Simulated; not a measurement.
# AlBH₇NSi: a spread of methods and bases, part 2 of 2

Gaussian basis; the settings change from run to run. The steps go on from the part before.

### 6 wPBEh/def2-SVP

Set apart from the defaults: coordinates scaled by 0.96, finite nuclei.

Input file in.yaml:

```yaml
crystal:
  periodic: [false, false, false]
  atoms:
    - {symbol: N, position_ang: [-0.963165, 1.890190, 0.096281]}
    - {symbol: B, position_ang: [0.132595, 1.224508, -0.263552]}
    - {symbol: Si, position_ang: [0.715365, -0.355974, 0.688937]}
    - {symbol: Al, position_ang: [0.155835, -2.246846, -0.592725]}
    - {symbol: H, position_ang: [-1.498516, 1.661851, 0.867640]}
    - {symbol: H, position_ang: [-1.290285, 2.664280, -0.381868]}
    - {symbol: H, position_ang: [0.698030, 1.594937, -1.196407]}
    - {symbol: H, position_ang: [2.132494, -0.318866, 0.904002]}
    - {symbol: H, position_ang: [0.084372, -0.445195, 1.977811]}
    - {symbol: H, position_ang: [1.106137, -2.809554, -1.648019]}
    - {symbol: H, position_ang: [-1.210174, -2.914051, -0.432228]}
basis:
  gaussian: {orbitals: def2-SVP, nuclear_model: gaussian}
hamiltonian: {xc: {name: wPBEh}}
output: {forces: true}
```

The run is started by

```console
dft run in.yaml --threads 2 --pin off --events-out ev --progress --plain --max-ram 4352MiB
```

Output, cut to the lines that bear on the results:

```text
Functional definition: wPBEh
  name "wPBEh"
  cite "Heyd, Scuseria & Ernzerhof, J. Chem. Phys. 118, 8207 (2003) doi:10.1063/1.1564060"
  cite "Krukau, Vydrov, Izmaylov & Scuseria, J. Chem. Phys. 125, 224106 (2006) doi:10.1063/1.2404663"
  cite "Heyd & Scuseria, J. Chem. Phys. 120, 7274 (2004) doi:10.1063/1.1668634"
  cite "Ernzerhof & Perdew, J. Chem. Phys. 109, 3313 (1998) doi:10.1063/1.476928"
  cite "Perdew, Burke & Ernzerhof, Phys. Rev. Lett. 77, 3865 (1996) doi:10.1103/PhysRevLett.77.3865"
  parent pbe
[...]
971 factors; integrals over basis functions are off by at most 1.2e-3 eV
105 factors; integrals over basis functions are off by at most 4.5e-7 eV
[...]
mean field -16740.17307107 eV, -615.1900134651 hartree, gradient 1.2e-5 eV, S^2 0.000000; 0 other end points of the search recorded, 0 dependent functions left out
[...]
Atom 1 at     0.132595     1.224508    -0.263552 Å, force     1.271219    -0.921342    -0.233697 eV/Å
Atom 2 at     0.715365    -0.355974     0.688937 Å, force    -0.001267    -0.301102    -0.188842 eV/Å
Atom 3 at     0.155835    -2.246846    -0.592725 Å, force     0.058296     0.024969     0.084068 eV/Å
Atom 4 at    -1.498516     1.661851     0.867640 Å, force    -1.420731    -0.575662     2.001592 eV/Å
Atom 5 at    -1.290285     2.664280    -0.381868 Å, force    -0.857882     2.016453    -1.228524 eV/Å
Atom 6 at     0.698030     1.594937    -1.196407 Å, force     0.849163     0.492381    -1.323769 eV/Å
Atom 7 at     2.132494    -0.318866     0.904002 Å, force     1.387179     0.007171     0.206725 eV/Å
Atom 8 at     0.084372    -0.445195     1.977811 Å, force    -0.619561    -0.099018     1.238767 eV/Å
Atom 9 at     1.106137    -2.809554    -1.648019 Å, force     0.638315    -0.390901    -0.730689 eV/Å
Atom 10 at    -1.210174    -2.914051    -0.432228 Å, force    -0.935687    -0.461216     0.096349 eV/Å
Dipole moment:    -0.389327     0.398671     0.066737 e Å
```

It took 4 s on 2 threads of Arm Neoverse N1, shared host.

Largest force 2.521 eV/Å, dipole 2.70 D.

### 7 PBE-QIDH/6-31G*

Options: charge -1, multiplicity 2, atoms shaken by 0.03 Å, a point charge of -1.00 e beside it, the search for lower states set to light.

Input file in.yaml:

```yaml
crystal:
  periodic: [false, false, false]
  atoms:
    - {symbol: N, position_ang: [-0.993214, 2.006271, 0.086529]}
    - {symbol: B, position_ang: [0.132201, 1.259728, -0.300850]}
    - {symbol: Si, position_ang: [0.731806, -0.390067, 0.790034]}
    - {symbol: Al, position_ang: [0.186673, -2.356521, -0.613078]}
    - {symbol: H, position_ang: [-1.553306, 1.733032, 0.897018]}
    - {symbol: H, position_ang: [-1.369071, 2.739102, -0.386362]}
    - {symbol: H, position_ang: [0.734662, 1.623409, -1.216183]}
    - {symbol: H, position_ang: [2.206518, -0.413618, 0.893846]}
    - {symbol: H, position_ang: [0.125963, -0.490250, 2.079889]}
    - {symbol: H, position_ang: [1.135810, -2.950533, -1.754272]}
    - {symbol: H, position_ang: [-1.241254, -3.052334, -0.451977]}
basis:
  gaussian: {orbitals: "6-31G*", point_charges: [{charge: -1.00, position_ang: [5.230, 0.307, -0.157]}]}
total_charge: -1
magnetization: {spin_polarized: true, initial_magnetization: 1}
hamiltonian: {xc: {name: PBE-QIDH}}
scf: {lower_state_search: light}
```

Same command.

Output, cut to the lines that bear on the results:

```text
Functional definition: PBE-QIDH
  name "PBE-QIDH"
  cite "Brémond, Sancho-García, Pérez-Jiménez & Adamo, J. Chem. Phys. 141, 031101 (2014) doi:10.1063/1.4890314"
  cite "Perdew, Burke & Ernzerhof, Phys. Rev. Lett. 77, 3865 (1996) doi:10.1103/PhysRevLett.77.3865"
[...]
831 factors; integrals over basis functions are off by at most 7.8e-4 eV
[...]
mean field -16731.67373746 eV, -614.8776687157 hartree, gradient 4.9e-6 eV, S^2 0.760161; 0 other end points of the search recorded, 0 dependent functions left out
12 core orbitals not correlated: weight in the atoms' cores, before any rotation towards them, 1.000 or more for the frozen orbitals, at most 0.000 for the correlated occupied ones
reference -16731.67375296 eV, -614.8776692856 hartree; 12, 11 occupied and 58, 59 virtual orbitals, 831 factors
second order -11.78703607 eV of doubles, -0.00000000 eV of singles
Total energy: -16735.60276499 eV, -615.0220578142 hartree
```

It took 6 s on 2 threads of Arm Neoverse N1, shared host.

⟨S²⟩ 0.760.

### 8 B97M-V/cc-pVDZ

Options: the search for lower states set to full.

Input file in.yaml:

```yaml
crystal:
  periodic: [false, false, false]
  atoms:
    - {symbol: N, position_ang: [-1.003297, 1.968948, 0.100292]}
    - {symbol: B, position_ang: [0.138120, 1.275529, -0.274533]}
    - {symbol: Si, position_ang: [0.745172, -0.370807, 0.717643]}
    - {symbol: Al, position_ang: [0.162328, -2.340465, -0.617422]}
    - {symbol: H, position_ang: [-1.560954, 1.731095, 0.903792]}
    - {symbol: H, position_ang: [-1.344046, 2.775292, -0.397779]}
    - {symbol: H, position_ang: [0.727115, 1.661393, -1.246257]}
    - {symbol: H, position_ang: [2.221348, -0.332152, 0.941669]}
    - {symbol: H, position_ang: [0.087888, -0.463745, 2.060220]}
    - {symbol: H, position_ang: [1.152226, -2.926619, -1.716686]}
    - {symbol: H, position_ang: [-1.260598, -3.035469, -0.450237]}
basis:
  gaussian: {orbitals: cc-pVDZ}
hamiltonian: {xc: {name: B97M-V}}
scf: {lower_state_search: full}
```

The command is unchanged.

Output, cut to the lines that bear on the results:

```text
Functional definition: B97M-V
  name "B97M-V"
  cite "Mardirossian & Head-Gordon, J. Chem. Phys. 142, 074111 (2015) doi:10.1063/1.4907719"
  cite "Becke, J. Chem. Phys. 107, 8554 (1997) doi:10.1063/1.475007"
  cite "Vydrov & Van Voorhis, J. Chem. Phys. 133, 244103 (2010) doi:10.1063/1.3521275"
  # Of w^i u^j: cxij and so on, Table III.
[...]
  gx(w, u) = cx00 + cx01*u + cx02*u^2 + (cx10 + cx11*u)*w
  gss(w, u) = css00 + css02*u^2 + css10*w + (css32*w^3 + css42*w^4)*u^2
  gos(w, u) = cos00 + cos01*u + cos03*u^3 + cos10*w + cos32*w^3*u^2
[...]
      + integral(e_c_pw_mod_opposite_spin*gos(b97_w_opposite, b97_u_opposite)) + vv10(b, c)
1249 factors; their error is unknown
[...]
mean field -16751.75489361 eV, -615.6156375928 hartree, gradient 1.5e-5 eV, S^2 0.000000; 0 other end points of the search recorded, 0 dependent functions left out
reference -16751.75496674 eV, -615.6156402803 hartree; 23, 23 occupied and 76, 76 virtual orbitals, 1249 factors
Total energy: -16751.75496674 eV, -615.6156402803 hartree
```

It took 14 s on 2 threads of Arm Neoverse N1, shared host.

### 9 B3LYP5/def2-SVP

Set apart from the defaults: unrestricted orbitals, a grid of angular degree 11.

Changes to in.yaml since step 8:

```diff
@@ -15,4 +15,4 @@
 basis:
-  gaussian: {orbitals: cc-pVDZ}
-hamiltonian: {xc: {name: B97M-V}}
-scf: {lower_state_search: full}
+  gaussian: {orbitals: def2-SVP, final_grid: {core_spheres: 5, valence_spheres: 4, degree: 11}}
+magnetization: {spin_polarized: true, initial_magnetization: 0}
+hamiltonian: {xc: {name: B3LYP5}}
```

Launched as before.

Output, cut to the lines that bear on the results:

```text
Functional definition: B3LYP5
  name "B3LYP5"
  cite "Stephens, Devlin, Chabalowski & Frisch, J. Phys. Chem. 98, 11623 (1994) doi:10.1021/j100096a001"
  cite "Becke, Phys. Rev. A 38, 3098 (1988) doi:10.1103/PhysRevA.38.3098"
  cite "Lee, Yang & Parr, Phys. Rev. B 37, 785 (1988) doi:10.1103/PhysRevB.37.785"
  cite "Vosko, Wilk & Nusair, Can. J. Phys. 58, 1200 (1980) doi:10.1139/p80-159"
[...]
973 factors; integrals over basis functions are off by at most 1.2e-3 eV
[...]
mean field -16745.68176679 eV, -615.3924542987 hartree, gradient 1.4e-5 eV, S^2 0.000000; 0 other end points of the search recorded, 0 dependent functions left out
reference -16745.68199583 eV, -615.3924627159 hartree; 23, 23 occupied and 76, 76 virtual orbitals, 973 factors
Total energy: -16745.68199583 eV, -615.3924627159 hartree
```

It took 2.3 s on 2 threads of Arm Neoverse N1, shared host.

⟨S²⟩ 0.000.

### 10 The runs in one table

```csv
level,charge,multiplicity,geometry,functions,energy (eV),time
r2SCAN50/def2-mTZVP,-1,2,relaxed,103,-16752.714,15 s
revPBE0/def2-TZVP,0,1,shaken,178,-16750.727,19 s
SVWN5/def2-TZVP,0,3,relaxed,178,-16671.993,4 s
B2PLYP/def2-mTZVP,0,1,relaxed,103,-16746.022,11 s
wPBEh/def2-SVP,0,1,scaled,99,-16740.173,4 s
PBE-QIDH/6-31G*,-1,2,"shaken, point charge",82,-16735.603,6 s
B97M-V/cc-pVDZ,0,1,relaxed,99,-16751.755,14 s
B3LYP5/def2-SVP,0,1,relaxed,99,-16745.682,2.3 s
```

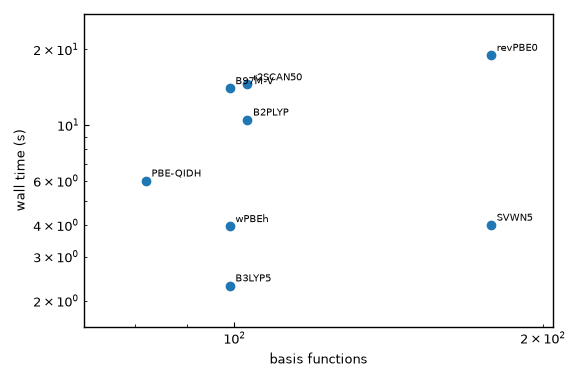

Wall time against the number of basis functions (shared host).

### 11 Summary of results

What follows sums up all 2 parts.

| quantity | value |
| --- | --- |
| runs | 8 |
| quickest | B3LYP5/def2-SVP, 2.3 s |
| slowest | revPBE0/def2-TZVP, 19 s |
| spread of total energies, same state and geometry | 6.1 eV |

revPBE0/def2-TZVP took 8 times as long as B3LYP5/def2-SVP. The jobs differ in tasks and options as well as level. The totals spread over 6 eV; they can't be compared across methods or bases. At the PBE0-D4/def2-TZVP geometry and in the same state, runs without warnings or point charges leave forces up to 0.32 eV/Å (B2PLYP/def2-mTZVP), against 10.0 eV/Å where the atoms were moved.
